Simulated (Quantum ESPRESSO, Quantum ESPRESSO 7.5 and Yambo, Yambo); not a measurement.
## AlAs (F-43m): G0W0 with and without spin-orbit coupling

Wanted: the effect of spin-orbit coupling on the quasiparticle gap of AlAs (F-43m).

Method: PBE and many-body steps on it, plane waves, in Quantum ESPRESSO 7.5 and Yambo 5.3.0.

**The experiments to reproduce.**

- Gap 3.018 eV: lowest direct gap at Gamma; earlier measurement quoted from literature, technique not stated; 300 K; bulk crystal (pure AlAs, literature value used as model input) (quoted in “Simultaneous Measurement of Mid-Infrared Refractive Indices in Thin-Film Heterostructures: Methodology and Results for GaAs/AlGaAs”, 2023, arxiv:2301.08293).

## Step 1: Starting point

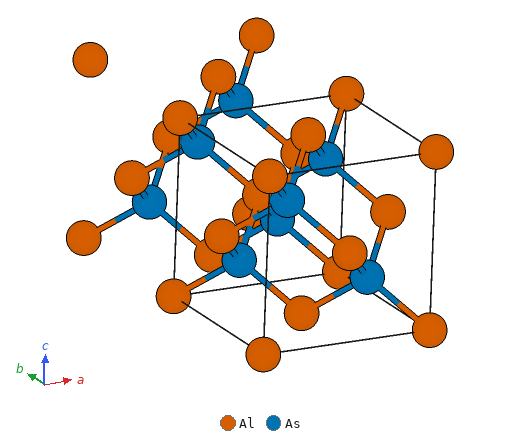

The cell as given, slightly off an axis (aluminium orange, arsenic blue). 1×2×1 cells are drawn. This picture shows the conventional cell, with its axes. Bonds to atoms that aren't drawn are left out. Some periodic images of atoms are drawn too.

The cell and positions come from the Crystallography Open Database and are kept as given unless a step says otherwise.

## Step 2: Empty states on the mesh, 4×4×4 mesh, 127 bands

This step: Quantum ESPRESSO 7.5; DFT, PBE, plane waves, norm-conserving pseudopotentials.

The sums over transitions need many empty states on a uniform mesh; this step solves for them.

The input, pw.in:

```
&control
  calculation = 'nscf'
  prefix = 'x'
  outdir = 'o'
  pseudo_dir = 'pseudo'
/
&system
  ibrav = 0
  nat = 2
  ntyp = 2
  ecutwfc = 76.0
  nbnd = 127
  force_symmorphic = .true.
/
&electrons
  conv_thr = 1e-9
  electron_maxstep = 80
  diago_full_acc = .true.
  diago_thr_init = 5e-6
/
ATOMIC_SPECIES
  Al 26.982 Al.upf
  As 74.922 As.upf
CELL_PARAMETERS angstrom
  0.0000000000 2.8304000000 2.8304000000
  2.8304000000 0.0000000000 2.8304000000
  2.8304000000 2.8304000000 -0.0000000000
ATOMIC_POSITIONS crystal
  Al 0.0000000000 0.0000000000 0.0000000000
  As 0.2500000000 0.2500000000 0.2500000000
K_POINTS automatic
  4 4 4 0 0 0
```

Command:

```sh
$ OMP_NUM_THREADS=1 mpirun -n 8 pw.x -nk 4 -in pw.in > pw.out
```

The program printed:

```text
Program PWSCF v.7.5 starts

     This program is part of the open-source Quantum ESPRESSO suite
     for quantum simulation of materials; please cite
         "P. Giannozzi et al., J. Phys.:Condens. Matter 21 395502 (2009);
         "P. Giannozzi et al., J. Phys.:Condens. Matter 29 465901 (2017);
         "P. Giannozzi et al., J. Chem. Phys. 152 154105 (2020);
     in publications or presentations arising from this work. More details at

     Atomic positions and unit cell read from directory:
     o/x.save/

     Message from routine setup:
[...]
69.8436  69.8436  71.2470  72.2975  73.3165  73.3165  74.9535  74.9535
     [... 4 further rows ...]
   100.4868 100.4868 101.8619 102.6826 102.7043 102.7043 102.7182 103.1035
   103.1035 104.0964 104.5014 105.0396 105.0396 105.6092 105.6092

          k = 0.3536 0.0000 0.0000 (  3479 PWs)   bands (ev):

     [... further k-points ...]

     highest occupied, lowest unoccupied level (ev):     6.5055    7.9419

     XML data file, pseudopotentials, collected wavefunctions

=------------------------------------------------------------------------------=
   JOB DONE.
=------------------------------------------------------------------------------=
```

Run time: 4.7 s. Hardware: 8 MPI ranks of Arm Neoverse V2, shared host; peak memory 0.51 GiB; 37 s of CPU time.

This step gave:

```yaml
gap: 1.436 eV
k_of_the_valence_top: 0, 0, 0
k_of_the_conduction_bottom: 0, -0.5, -0.5
least_direct_gap: 2.045 eV
k_points_computed: 8
lowest_point_of_the_top_converged_band_above_the_valence_top: 97.0936 eV
```

On this mesh the gap is 1.436 eV.

The density comes from a self-consistent run that is not shown.

## Step 3: Conversion and set-up

This step: Yambo 5.3.0; conversion and set-up on PBE, plane waves, norm-conserving pseudopotentials.

The states are converted to the many-body program's format and the q mesh is built.

Command:

```sh
$ (cd o/x.save; p2y > p2y.log; mv SAVE ../..); yambo > setup.log
```

The program printed:

```text
 Yambo, version 5.3.0

 [02] CORE Variables Setup
 =========================

  [02.01] Unit cells
  ==================

  Cell kind             :  FCC
  Atoms in the cell     :  Al  As
  number of Al atoms    :  1
  number of As atoms    :  1

  List of atomic masses
  Mass of Al    :  26.98200
  Mass of As    :  74.92200

  List of atomic coordinates    : [cc]
  Al1       :  0.000000  0.000000  0.000000  order 1
  As1       :  2.674340  2.674340  2.674340  order 2

  Alat factors          :  5.348681  5.348681  5.348681 [a.u.]
  Direct lattice volume :  306.0343 [a.u.]
[...]
==========================================

 IBZ Q-points                                      :   8
 BZ  Q-points                                      :   64

 K/Q-points units:
 rlu = crystal or reduced units; cc = cartesian coordinates; iku = interal k-units

 Q [1]          [rlu]:  0.000000  0.000000  0.000000
 Q [2]          [rlu]:  0.81056E-17  0.81056E-17  0.25000
 Q [3]          [rlu]: -0.16211E-16 -0.16211E-16 -0.50000
[...]
Q [7]          [rlu]:  0.19445E-16 -0.50000     -0.50000
 Q [8]          [rlu]:  0.250000 -0.500000 -0.250000

  [03.01] X indexes
  =================

   [03.01.01] Sigma indexes
   ========================

 [06] Game Over & Game summary
```

## Step 4: Scalar-relativistic

G0W0 replaces the xc potential by the self-energy, built once from these orbitals. Only a window of levels is corrected, while the sums run over the empty bands that the input names.

This step: G0W0 on PBE, plane waves, norm-conserving pseudopotentials.

The input, gw1.in:

```
HF_and_locXC
gw0
dyson
ppa
em1d
rim_cut
RandQpts= 1000000
RandGvec= 1 RL
EXXRLvcs= 76 Ry
VXCRLvcs= 304 Ry
Chimod= "HARTREE"
% BndsRnXp
 1 | 127 |
%
NGsBlkXp= 10.5 Ry
% LongDrXp
 1 | 1 | 1 |
%
% GbndRnge
 1 | 127 |
%
DysSolver= "n"
ExtendOut
PPAPntXp= 27.21138 eV
% QPkrange
 1 | 1 | 8 | 11 |
 7 | 7 | 8 | 11 |
%
```

Command:

```sh
$ OMP_NUM_THREADS=1 mpirun -n 8 yambo -F gw1.in -J gw1 -C gw1 > gw1.log
```

The program printed:

```text
 Yambo, version 5.3.0

 [02] CORE Variables Setup
 =========================

  [... cell, symmetries and grids as in the set-up ...]

  [02.05] Energies & Occupations
  ==============================

  [X] === General ===
  [X] Electronic Temperature                        :  0.000000  0.000000 [eV K]
  [X] Bosonic    Temperature                        :  0.000000  0.000000 [eV K]
  [X] Finite Temperature mode                       : no
  [X] El. density                                   :  0.39692E+24 [cm-3]
  [X] Fermi Level                                   :  6.505537 [eV]

  [X] === Gaps and Widths ===
  [X] Conduction Band Min                           :  1.436385 [eV]
  [X] Valence Band Max                              :  0.000000 [eV]
  [X] Filled Bands                                  :   9
  [X] Empty Bands                                   :   10  127
  [X] Direct Gap                                    :  2.044983 [eV]
  [X] Direct Gap localized at k                     :  1
  [X] Indirect Gap                                  :  1.436385 [eV]
  [X] Indirect Gap between kpts                     :   1   7
  [X] Last valence band width                       :  2.822646 [eV]
  [X] 1st conduction band width                     :  2.893489 [eV]

 [03] Transferred momenta grid and indexing
 ==========================================

 IBZ Q-points                                      :   8
 BZ  Q-points                                      :   64

 K/Q-points units:
 rlu = crystal or reduced units; cc = cartesian coordinates; iku = interal k-units

 Q [1]          [rlu]:  0.000000  0.000000  0.000000
 Q [2]          [rlu]:  0.81056E-17  0.81056E-17  0.25000
 Q [3]          [rlu]: -0.16211E-16 -0.16211E-16 -0.50000
 Q [4]          [rlu]: -0.97223E-17  0.25000      0.25000
 Q [5]          [rlu]:  0.15221E-16  0.25000      0.50000
 Q [6]          [rlu]: -0.71722E-16  0.25000     -0.25000
 Q [7]          [rlu]:  0.19445E-16 -0.50000     -0.50000
 Q [8]          [rlu]:  0.250000 -0.500000 -0.250000

 [04] Coloumb potential Random Integration (RIM)
 ===============================================

  [04.01] RIM initialization
  ==========================

  * Diagonal components only detected *

  8 x (sBL volume)        :  0.101316 [a.u.]
  sBZ random points       :  1000000
  Points outside the sBZ  :   7968281
  RL volume               :  0.810531 [a.u.]
  Integrated volume       :  0.813757 [a.u.]

  [04.02] RIM integrals
  =====================

  Gamma point sphere radius             :  0.084562 [a.u.]
  Points outside the sphere             :   800476
  [Int_sBZ(q=0) 1/q^2]*(Vol_sBZ)^(-1/3) =:  7.776341
                                 should be <:  7.795600

  Summary of Coulomb integrals for non-metallic bands |Q|[au] RIM/Bare

  Q [1] 0.100000E-4 0.997530 * Q [2] 0.254334 1.068862
  Q [4] 0.293679 1.067204 * Q [6] 0.415325 1.029264
  Q [5] 0.487012 1.022872 * Q [3] 0.508667 1.020326
  Q [7] 0.587358 1.017560 * Q [8] 0.656687 1.014592

 [05] Dipoles
 ============

  [05.01] Setup: observables and procedures
  =========================================

 [06] Dynamic Dielectric Matrix (PPA)
 ====================================

 [SLK-Inversion]  Pools        :  2
 [SLK-Inversion]  BLACS grid   :  2  2

 [WR./gw1//ndb.pp]---------------------------------------------------------------
  Brillouin Zone Q/K grids (IBZ/BZ)                :    8   64    8   64
  RL vectors                                       :   4279 [WF]
  Coulomb cutoff potential                         : none
  Electronic Temperature                           :  0.000000 [K]
  Bosonic    Temperature                           :  0.000000 [K]
  PPA    diel. fun.  energies                      : Perdew, Burke & Ernzerhof(X)+Perdew, Burke & Ernzerhof(C)
  wavefunctions                                    : Perdew, Burke & Ernzerhof(X)+Perdew, Burke & Ernzerhof(C)
  Global Gauge                                     : length
  X matrix size                                    :  181
  X band range                                     :    1  127
  X e/h energy range                               : -1.000000 -1.000000 [eV]
  X Time ordering                                  : R
  X Hxc Kernel                                     : HARTREE
  X Drude frequency                                :  0.000000  0.000000
  X poles                                          :  100.0000 [o/o]
  RL vectors in the sum                            :   4279
  [r,Vnl] included                                 : yes
  Field direction                                  :  0.577350E-5  0.577350E-5  0.577350E-5
  BZ energy Double Grid                            : no
  BZ energy DbGd points                            : 0
  BZ Q point size factor                           : -1.000000
  X Optical Averaged directions                    : none

 [07] Local Exchange-Correlation + Non-Local Fock
 ================================================

 [VXC] Plane waves :  27317
 [EXS] Plane waves :   3527

 QP @ state[ 1 ] K range:  1  1
 QP @ state[ 1 ] b range:   8  11
 QP @ state[ 2 ] K range:   7   7
 QP @ state[ 2 ] b range:   8  11

 [xc] Functional : Perdew, Burke & Ernzerhof(X)+Perdew, Burke & Ernzerhof(C)
 [xc] LIBXC used to calculate xc functional
  PP Number of Atomic Species                      :  2
  NLCC RL compoments                               :  27317
  PP Number of Atomic Species                      :  2
  NLCC RL compoments                               :  27317

 [xc] E_xc :  -11.78303 [Ha]
      E_xc :  -23.56606 [Ry]

  Local XC kind (lXC) : Perdew, Burke & Ernzerhof(X)+Perdew, Burke & Ernzerhof(C)
  Non-Local XC kind (nlXC) : Hartree-Fock

  Corrections @ K [1] :  [eV]
 <8|nlXC|8> = -15.18122 -0.12149E-16 <8|lXC|8> = -12.47958  0.55382E-23
 <9|nlXC|9> = -15.18124  0.72179E-17 <9|lXC|9> = -12.47958 -0.35877E-24
 <10|nlXC|10> = -7.646068 -0.50838E-17 <10|lXC|10> = -11.50547 -0.47204E-16
 <11|nlXC|11> = -4.906050 -0.62651E-18 <11|lXC|11> = -9.416381  0.18882E-15

  Corrections @ K [7] :  [eV]
 <8|nlXC|8> = -14.54787  0.39232E-17 <8|lXC|8> = -11.21427  0.47204E-16
 <9|nlXC|9> = -14.54786 -0.15645E-16 <9|lXC|9> = -11.21427  0.73757E-16
 <10|nlXC|10> = -4.643998 -0.51576E-17 <10|lXC|10> = -8.298672 -0.47204E-16
 <11|nlXC|11> = -5.133939  0.41271E-18 <11|lXC|11> = -8.962422 -0.47204E-16

 [08] Dyson equation: Newton solver
 ==================================

  [08.01] G0W0 (W PPA)
  ====================

  [  GW  ] Bands range     :    1  127
  [GW/PPA] G damping       :  0.100000 [eV]

  QP @ state[ 1 ] K range:  1  1
  QP @ state[ 1 ] b range:   8  11
  QP @ state[ 2 ] K range:   7   7
  QP @ state[ 2 ] b range:   8  11

   Sc/G bands                                       :    1  127
   Sc/G damping                                     :  0.100000 ev
   Sc bands terminator                              : no
   Sx RL components                                 :   3527

   QP @ state[ 1 ] K range                          :  1  1
   QP @ state[ 1 ] b range                          :   8  11
   QP @ state[ 2 ] K range                          :   7   7
   QP @ state[ 2 ] b range                          :   8  11
   GF energies kind                                 : Perdew, Burke & Ernzerhof(X)+Perdew, Burke & Ernzerhof(C)
   GF WF`s kind                                     : Perdew, Burke & Ernzerhof(X)+Perdew, Burke & Ernzerhof(C)
   Xs energies kind                                 : Perdew, Burke & Ernzerhof(X)+Perdew, Burke & Ernzerhof(C)
   Xs WF`s kind                                     : Perdew, Burke & Ernzerhof(X)+Perdew, Burke & Ernzerhof(C)

 [11] Game Over & Game summary
```

Numbers from this step:

```yaml
g0w0_gap_on_the_points_computed: 2.502 eV
starting_gap_on_the_mesh: 1.436 eV
k_of_the_valence_top: 0, 0, 0
k_of_the_conduction_bottom: 0, -0.5, -0.5
least_direct_g0w0_gap_on_the_computed_points: 3.130 eV
z_at_the_valence_top: 0.7880
z_at_the_conduction_bottom: 0.8050
```

The gap on the mesh goes from 1.44 eV to 2.50 eV, a correction of +1.07 eV.

## Step 5: Empty states on the mesh, 4×4×4 mesh, 254 bands

This step: Quantum ESPRESSO 7.5; DFT, PBE with spin-orbit coupling, plane waves, norm-conserving pseudopotentials.

pw.in: that of step 2 with these lines changed.

```diff
@@ -11,4 +11,6 @@
   ecutwfc = 76.0
-  nbnd = 127
+  nbnd = 254
   force_symmorphic = .true.
+  noncolin = .true.
+  lspinorb = .true.
 /
```

Command:

```sh
$ OMP_NUM_THREADS=1 mpirun -n 8 pw.x -nk 4 -in pw.in > pw.out
```

The program printed:

```text
[banner, memory and clock lines left out]
Program PWSCF v.7.5 starts

     Atomic positions and unit cell read from directory:
     o/x.save/

     Message from routine setup:
     using ibrav=0 with symmetry is DISCOURAGED, use correct ibrav instead

     bravais-lattice index     =            0
     lattice parameter (alat)  =       7.5642  a.u.
     unit-cell volume          =     306.0343 (a.u.)^3
     number of atoms/cell      =            2
     number of atomic types    =            2
     number of electrons       =        18.00
[...]
[... 20 further rows ...]
[...]
105.6757 105.6779 105.6779 105.6810 106.4944 106.4944

          k =-0.3536-0.3536 0.3536 (  3426 PWs)   bands (ev):

[...]
39.6752  39.6752  40.8360  40.8360  41.6726  41.6726  46.1633  46.1633
     [... 20 further rows ...]
   103.1050 103.1050 104.0972 104.0972 104.5022 104.5022 105.0193 105.0193
   105.0597 105.0597 105.6098 105.6098 105.6100 105.6100

          k = 0.3536 0.0000 0.0000 (  3479 PWs)   bands (ev):

     [... further k-points ...]

     highest occupied, lowest unoccupied level (ev):     6.6064    7.9437

     XML data file, pseudopotentials, collected wavefunctions
```

Run time: 24 s. Hardware: 8 MPI ranks; peak memory 1 GiB.

Numbers from this step:

* gap: 1.337 eV
* k of the valence top: 0, 0, 0
* k of the conduction bottom: 0, -0.5, -0.5
* least direct gap: 1.948 eV
* k points computed: 8
* lowest point of the top converged band, above the valence top: 97.0023 eV

On this mesh the gap is 1.337 eV.

The density comes from a self-consistent run that is not shown, made with spin-orbit coupling and fully relativistic files.

## Step 6: Conversion and set-up

This step: Yambo 5.3.0; conversion and set-up on PBE with spin-orbit coupling, plane waves, norm-conserving pseudopotentials.

Command:

```sh
$ (cd o/x.save; p2y > p2y.log; mv SAVE ../..); yambo > setup.log
```

The program printed:

```text
 Yambo, version 5.3.0

 [02] CORE Variables Setup
 =========================

  [02.01] Unit cells
  ==================

  Cell kind             :  FCC
  Atoms in the cell     :  Al  As
  number of Al atoms    :  1
  number of As atoms    :  1

  List of atomic masses
  Mass of Al    :  26.98200
  Mass of As    :  74.92200

  List of atomic coordinates    : [cc]
  Al1       :  0.000000  0.000000  0.000000  order 1
  As1       :  2.674340  2.674340  2.674340  order 2

  Alat factors          :  5.348681  5.348681  5.348681 [a.u.]
  Direct lattice volume :  306.0343 [a.u.]
[...]
==========================================

 IBZ Q-points                                      :   8
 BZ  Q-points                                      :   64

 K/Q-points units:
 rlu = crystal or reduced units; cc = cartesian coordinates; iku = interal k-units

 Q [1]          [rlu]:  0.000000  0.000000  0.000000
 Q [2]          [rlu]:  0.81056E-17  0.81056E-17  0.25000
 Q [3]          [rlu]: -0.16211E-16 -0.16211E-16 -0.50000
[...]
Q [7]          [rlu]:  0.19445E-16 -0.50000     -0.50000
 Q [8]          [rlu]:  0.250000 -0.500000 -0.250000

  [03.01] X indexes
  =================

   [03.01.01] Sigma indexes
   ========================

 [06] Game Over & Game summary
```

[end of part 1 of 2]

[Paths, hosts, dates, memory and timing lines, banners, echoed tables and standing remarks are left out of the program output.]

[Logs are printed without paths, hosts, clocks, repeated set-up lines and the standing remarks that a program may print on its own settings, such as how far it seeks lower states.]

[Runs of the session that timed out or met a known fault of the program may be left out.]

[Hosts, paths, dates, database ids (printed as entryN), source tags and the programs' standing remarks are cut or masked in the printed files.]
